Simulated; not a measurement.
**GaSiGeH (singlet): geometry optimisation**

Aim: relax a generated start of GaSiGeH (singlet) and see which bonds hold.

Computed with an electronic-structure code, Gaussian basis. Level: RKS PBE0/def2-TZVP.

### 1 Starting geometry

4 atoms, charge 0, spin multiplicity 1.

Atoms are counted from 1 here; the program's logs count them from 0.

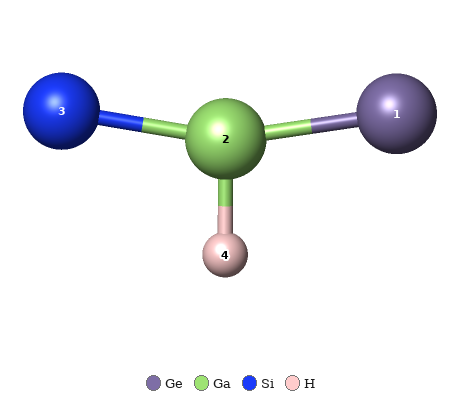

The starting geometry (germanium purple, gallium green, silicon blue, hydrogen pink); atoms are numbered from 1 in the order of the file.

The start was built by rule and, where that kept it together, relaxed with GFN2-xTB. Sticks and bond lists go by distance. No spin-orbit coupling is included. 

### 2 Relaxation

in.yaml reads:

```yaml
crystal:
  periodic: [false, false, false]
  atoms:
    - {symbol: Ge, position_ang: [-1.652051, -0.153380, 0.000000]}
    - {symbol: Ga, position_ang: [0.598549, 0.196620, 0.000000]}
    - {symbol: Si, position_ang: [2.765449, -0.153380, 0.000000]}
    - {symbol: H, position_ang: [0.598549, 1.726620, 0.000000]}
basis:
  gaussian: {orbitals: def2-TZVP}
hamiltonian: {xc: pbe0}
relax: {f_tol: 0.004, max_steps: 80}
```

Command:

```bash
> dft run in.yaml --threads 1 --pin off --events-out ev --progress --plain --max-ram 2176MiB
```

Output:

```text
Functional definition: PBE0
  name "PBE0"
  cite "Adamo & Barone, J. Chem. Phys. 110, 6158 (1999) doi:10.1063/1.478522"
  cite "Perdew, Burke & Ernzerhof, Phys. Rev. Lett. 77, 3865 (1996) doi:10.1103/PhysRevLett.77.3865"
  parent pbe
  parameter a = 0.25
  parameter kappa = 0.804
  parameter beta = 0.06672455060314922
  exchange = (1 - a)*pbe_x(kappa = kappa, mu = beta*pi^2/3) + a*exact_x
  correlation = pbe_c(beta = beta)
1126 factors; their error is unknown
mean field evaluation 1: about -116766.3669 eV, gradient 2.8e1 eV
mean field evaluation 2: about -116737.9723 eV, gradient 8.0e1 eV
mean field evaluation 4: about -116768.0098 eV, gradient 8.7e0 eV
mean field evaluation 8: about -116768.2978 eV, gradient 1.3e-1 eV
mean field evaluation 16: about -116768.7907 eV, gradient 1.1e-3 eV
mean field -116768.79071008 eV, -4291.1739098665 hartree, gradient 8.9e-5 eV, S^2 0.000000; 0 other end points of the search recorded, 0 dependent functions left out
the calculation of the forces begins
reference -116768.79073426 eV, -4291.1739107551 hartree; 39, 39 occupied and 100, 100 virtual orbitals, 1126 factors
relax step   1: F+E_penalty+E_count = -116768.79071008 eV  Δ(F+E_penalty+E_count) = +0.000e0 eV  max|allowed force component| = 1.120e0 eV/Å  Δτ_max = 0.0000 Å  (34 SCF iters, accepted)
these checks for a lower state are left out or cut short: starts, cluster_reference, orbital_swaps, neighbouring_geometries, increment
1126 factors; their error is unknown
mean field -116768.89569646 eV, -4291.1777680445 hartree, gradient 1.8e-5 eV, S^2 0.000000; 0 other end points of the search recorded, 0 dependent functions left out
the calculation of the forces begins
reference -116768.89572094 eV, -4291.1777689443 hartree; 39, 39 occupied and 100, 100 virtual orbitals, 1126 factors
relax step   2: F+E_penalty+E_count = -116768.89569646 eV  Δ(F+E_penalty+E_count) = -1.050e-1 eV  max|allowed force component| = 3.377e-1 eV/Å  Δτ_max = 0.0615 Å  (39 SCF iters, accepted)
these checks for a lower state are left out or cut short: starts, cluster_reference, orbital_swaps, neighbouring_geometries, increment
1126 factors; their error is unknown
mean field evaluation 32: about -116768.9105 eV, gradient 2.9e-4 eV
mean field -116768.91045421 eV, -4291.1783103819 hartree, gradient 1.1e-5 eV, S^2 0.000000; 0 other end points of the search recorded, 0 dependent functions left out
the calculation of the forces begins
reference -116768.91047889 eV, -4291.1783112889 hartree; 39, 39 occupied and 100, 100 virtual orbitals, 1126 factors
relax step   3: F+E_penalty+E_count = -116768.91045421 eV  Δ(F+E_penalty+E_count) = -1.476e-2 eV  max|allowed force component| = 1.455e-1 eV/Å  Δτ_max = 0.0526 Å  (40 SCF iters, accepted)
these checks for a lower state are left out or cut short: starts, cluster_reference, orbital_swaps, neighbouring_geometries, increment
1126 factors; their error is unknown
mean field -116768.93973237 eV, -4291.1793863344 hartree, gradient 9.4e-6 eV, S^2 0.000000; 0 other end points of the search recorded, 0 dependent functions left out
the calculation of the forces begins
reference -116768.93975760 eV, -4291.1793872617 hartree; 39, 39 occupied and 100, 100 virtual orbitals, 1126 factors
relax step   4: F+E_penalty+E_count = -116768.93973237 eV  Δ(F+E_penalty+E_count) = -2.928e-2 eV  max|allowed force component| = 3.763e-1 eV/Å  Δτ_max = 0.1303 Å  (44 SCF iters, accepted)
these checks for a lower state are left out or cut short: starts, cluster_reference, orbital_swaps, neighbouring_geometries, increment
1126 factors; their error is unknown
mean field -116769.01388542 eV, -4291.1821114088 hartree, gradient 1.2e-5 eV, S^2 0.000000; 0 other end points of the search recorded, 0 dependent functions left out
the calculation of the forces begins
reference -116769.01391095 eV, -4291.1821123470 hartree; 39, 39 occupied and 100, 100 virtual orbitals, 1126 factors
relax step   5: F+E_penalty+E_count = -116769.01388542 eV  Δ(F+E_penalty+E_count) = -7.415e-2 eV  max|allowed force component| = 4.248e-1 eV/Å  Δτ_max = 0.1944 Å  (44 SCF iters, accepted)
these checks for a lower state are left out or cut short: starts, cluster_reference, orbital_swaps, neighbouring_geometries, increment
1126 factors; their error is unknown
mean field -116769.12254363 eV, -4291.1861045244 hartree, gradient 2.5e-5 eV, S^2 0.000000; 0 other end points of the search recorded, 0 dependent functions left out
the calculation of the forces begins
reference -116769.12256882 eV, -4291.1861054502 hartree; 39, 39 occupied and 100, 100 virtual orbitals, 1126 factors
relax step   6: F+E_penalty+E_count = -116769.12254363 eV  Δ(F+E_penalty+E_count) = -1.087e-1 eV  max|allowed force component| = 4.420e-1 eV/Å  Δτ_max = 0.1949 Å  (46 SCF iters, accepted)
these checks for a lower state are left out or cut short: starts, cluster_reference, orbital_swaps, neighbouring_geometries, increment
1126 factors; their error is unknown
mean field evaluation 64: about -116768.5750 eV, gradient 1.2e1 eV
mean field -116769.22620244 eV, -4291.1899139155 hartree, gradient 1.2e-5 eV, S^2 0.000000; 0 other end points of the search recorded, 0 dependent functions left out
the calculation of the forces begins
reference -116769.22622727 eV, -4291.1899148278 hartree; 39, 39 occupied and 100, 100 virtual orbitals, 1126 factors
relax step   7: F+E_penalty+E_count = -116769.22620244 eV  Δ(F+E_penalty+E_count) = -1.037e-1 eV  max|allowed force component| = 3.513e-1 eV/Å  Δτ_max = 0.1905 Å  (50 SCF iters, accepted)
these checks for a lower state are left out or cut short: starts, cluster_reference, orbital_swaps, neighbouring_geometries, increment
1126 factors; their error is unknown
mean field -116769.33656305 eV, -4291.1939695931 hartree, gradient 2.8e-5 eV, S^2 0.000000; 0 other end points of the search recorded, 0 dependent functions left out
the calculation of the forces begins
reference -116769.33658757 eV, -4291.1939704940 hartree; 39, 39 occupied and 100, 100 virtual orbitals, 1126 factors
relax step   8: F+E_penalty+E_count = -116769.33656305 eV  Δ(F+E_penalty+E_count) = -1.104e-1 eV  max|allowed force component| = 7.947e-1 eV/Å  Δτ_max = 0.1961 Å  (49 SCF iters, accepted)
these checks for a lower state are left out or cut short: starts, cluster_reference, orbital_swaps, neighbouring_geometries, increment
1126 factors; their error is unknown
mean field -116769.80243984 eV, -4291.2110902491 hartree, gradient 1.0e-5 eV, S^2 0.000000; 0 other end points of the search recorded, 0 dependent functions left out
the calculation of the forces begins
reference -116769.80246430 eV, -4291.2110911482 hartree; 39, 39 occupied and 100, 100 virtual orbitals, 1126 factors
relax step   9: F+E_penalty+E_count = -116769.80243984 eV  Δ(F+E_penalty+E_count) = -4.659e-1 eV  max|allowed force component| = 2.317e0 eV/Å  Δτ_max = 0.1937 Å  (60 SCF iters, accepted)
these checks for a lower state are left out or cut short: starts, cluster_reference, orbital_swaps, neighbouring_geometries, increment
1126 factors; their error is unknown
mean field evaluation 96: about -116770.7684 eV, gradient 2.1e-1 eV
mean field -116770.76857601 eV, -4291.2465950988 hartree, gradient 1.8e-5 eV, S^2 0.000000; 0 other end points of the search recorded, 0 dependent functions left out
the calculation of the forces begins
reference -116770.76860029 eV, -4291.2465959908 hartree; 39, 39 occupied and 100, 100 virtual orbitals, 1126 factors
relax step  10: F+E_penalty+E_count = -116770.76857601 eV  Δ(F+E_penalty+E_count) = -9.661e-1 eV  max|allowed force component| = 2.473e0 eV/Å  Δτ_max = 0.1996 Å  (45 SCF iters, accepted)
these checks for a lower state are left out or cut short: starts, cluster_reference, orbital_swaps, neighbouring_geometries, increment
1126 factors; their error is unknown
mean field -116771.49238833 eV, -4291.2731947108 hartree, gradient 6.8e-5 eV, S^2 0.000000; 0 other end points of the search recorded, 0 dependent functions left out
the calculation of the forces begins
reference -116771.49241262 eV, -4291.2731956035 hartree; 39, 39 occupied and 100, 100 virtual orbitals, 1126 factors
relax step  11: F+E_penalty+E_count = -116771.49238833 eV  Δ(F+E_penalty+E_count) = -7.238e-1 eV  max|allowed force component| = 8.449e-1 eV/Å  Δτ_max = 0.1961 Å  (37 SCF iters, accepted)
these checks for a lower state are left out or cut short: starts, cluster_reference, orbital_swaps, neighbouring_geometries, increment
1126 factors; their error is unknown
mean field -116771.59274192 eV, -4291.2768826371 hartree, gradient 6.4e-5 eV, S^2 0.000000; 0 other end points of the search recorded, 0 dependent functions left out
the calculation of the forces begins
reference -116771.59276621 eV, -4291.2768835298 hartree; 39, 39 occupied and 100, 100 virtual orbitals, 1126 factors
relax step  12: F+E_penalty+E_count = -116771.59274192 eV  Δ(F+E_penalty+E_count) = -1.004e-1 eV  max|allowed force component| = 5.639e-1 eV/Å  Δτ_max = 0.1843 Å  (37 SCF iters, accepted)
these checks for a lower state are left out or cut short: starts, cluster_reference, orbital_swaps, neighbouring_geometries, increment
1126 factors; their error is unknown
mean field -116771.60802372 eV, -4291.2774442330 hartree, gradient 1.8e-5 eV, S^2 0.000000; 0 other end points of the search recorded, 0 dependent functions left out
the calculation of the forces begins
reference -116771.60804806 eV, -4291.2774451274 hartree; 39, 39 occupied and 100, 100 virtual orbitals, 1126 factors
relax step  13: F+E_penalty+E_count = -116771.60802372 eV  Δ(F+E_penalty+E_count) = -1.528e-2 eV  max|allowed force component| = 1.611e-1 eV/Å  Δτ_max = 0.0698 Å  (36 SCF iters, accepted)
these checks for a lower state are left out or cut short: starts, cluster_reference, orbital_swaps, neighbouring_geometries, increment
1126 factors; their error is unknown
mean field evaluation 128: about -116771.6097 eV, gradient 7.4e-5 eV
mean field -116771.60973301 eV, -4291.2775070482 hartree, gradient 7.4e-5 eV, S^2 0.000000; 0 other end points of the search recorded, 0 dependent functions left out
the calculation of the forces begins
reference -116771.60975733 eV, -4291.2775079419 hartree; 39, 39 occupied and 100, 100 virtual orbitals, 1126 factors
relax step  14: F+E_penalty+E_count = -116771.60973301 eV  Δ(F+E_penalty+E_count) = -1.709e-3 eV  max|allowed force component| = 1.551e-2 eV/Å  Δτ_max = 0.0212 Å  (33 SCF iters, accepted)
these checks for a lower state are left out or cut short: starts, cluster_reference, orbital_swaps, neighbouring_geometries, increment
1126 factors; their error is unknown
mean field -116771.60976221 eV, -4291.2775081215 hartree, gradient 6.1e-5 eV, S^2 0.000000; 0 other end points of the search recorded, 0 dependent functions left out
the calculation of the forces begins
reference -116771.60978654 eV, -4291.2775090153 hartree; 39, 39 occupied and 100, 100 virtual orbitals, 1126 factors
relax step  15: F+E_penalty+E_count = -116771.60976221 eV  Δ(F+E_penalty+E_count) = -2.921e-5 eV  max|allowed force component| = 2.586e-3 eV/Å  Δτ_max = 0.0029 Å  (33 SCF iters, accepted)
1126 factors; their error is unknown
mean field -116771.60976221 eV, -4291.2775081215 hartree, gradient 6.1e-5 eV, S^2 0.000000; 1 other end points of the search recorded, 0 dependent functions left out
the calculation of the forces begins
reference -116771.60978654 eV, -4291.2775090153 hartree; 39, 39 occupied and 100, 100 virtual orbitals, 1126 factors
Total energy: -116771.60978654 eV, -4291.2775090153 hartree
Atom 0 at    -0.652087    -1.201602    -0.000000 Å, force    -0.000790    -0.000019    -0.000000 eV/Å
Atom 1 at     0.827038     1.125992     0.000000 Å, force    -0.001643     0.001639    -0.000000 eV/Å
Atom 2 at     1.590621    -0.969053    -0.000000 Å, force     0.001123     0.000966     0.000000 eV/Å
Atom 3 at     0.544925     2.661143    -0.000000 Å, force     0.001310    -0.002586     0.000000 eV/Å
Dipole moment:     0.010276     0.274746     0.000000 e Å
```

Run time: 2.1 min. Hardware: 1 thread of Arm Neoverse V1, shared host; peak memory 0.34 GiB.

Along the way:

```tsv
step	energy from step 1 (eV)	largest force component (eV/Å)
1	0.0000	1.1197
2	-0.1050	0.3377
3	-0.1197	0.1455
4	-0.1490	0.3763
5	-0.2232	0.4248
6	-0.3318	0.4420
7	-0.4355	0.3513
8	-0.5459	0.7947
9	-1.0117	2.3167
10	-1.9779	2.4731
11	-2.7017	0.8449
12	-2.8020	0.5639
13	-2.8173	0.1611
14	-2.8190	0.0155
15	-2.8191	0.0026
```

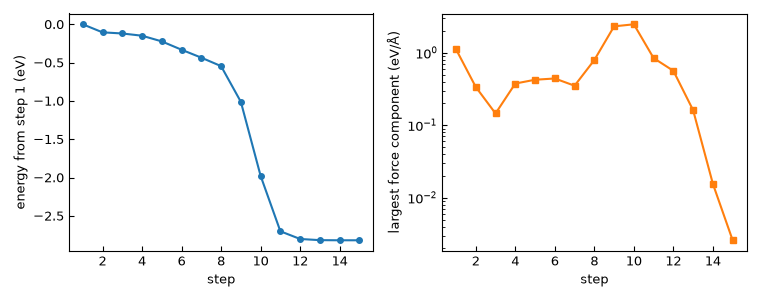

Energy and force, step by step.

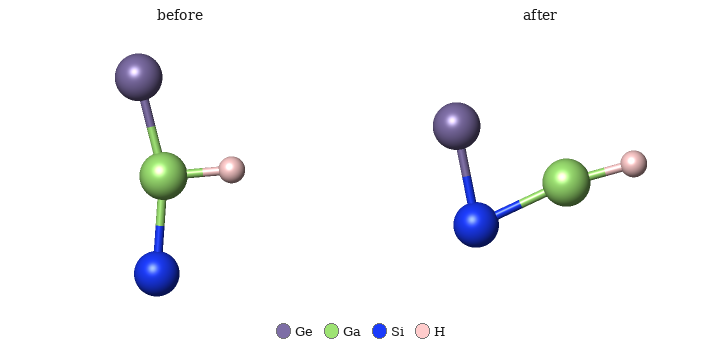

The geometry before (left) and after (right).

Distances of close pairs at the start and the end, largest changes first:

```tsv
bond	before (Å)	after (Å)	change (Å)
Ge1–Si3	4.417	2.255	-2.163
Ge1–Ga2	2.278	2.758	+0.480
Ga2–Si3	2.195	2.230	+0.035
Ga2–H4	1.530	1.561	+0.031
```

Mulliken charges at the end point, from the report:

```tsv
atom	value (e)
Ge1	-0.09
Ga2	0.21
Si3	-0.10
H4	-0.02
```

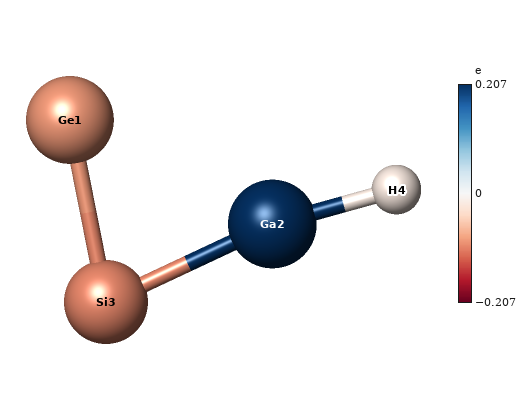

Mulliken charges at the end point, from the report, as colours on the atoms.

At the end: Bond lengths: Ge1–Si3 2.255 Å, Ga2–Si3 2.230 Å, Ga2–H4 1.561 Å. Angles: Si3–Ga2–H4 170.4°, Ge1–Si3–Ga2 75.9°.

### 3 What came out

| quantity | value |
| --- | --- |
| steps | 15 |
| energy gained | 2.819 eV |
| shift from the start (rms) | 1.214 Å |
| total energy | -116771.6098 eV |
| dipole moment | 1.32 D |

By distance, Ge1–Si3 formed and Ge1–Ga2 opened. Ge1–Si3 went from 4.417 to 2.255 Å. No vibrations were run, so this is a stationary point, not a proven minimum, and this spin need not be the ground state's.
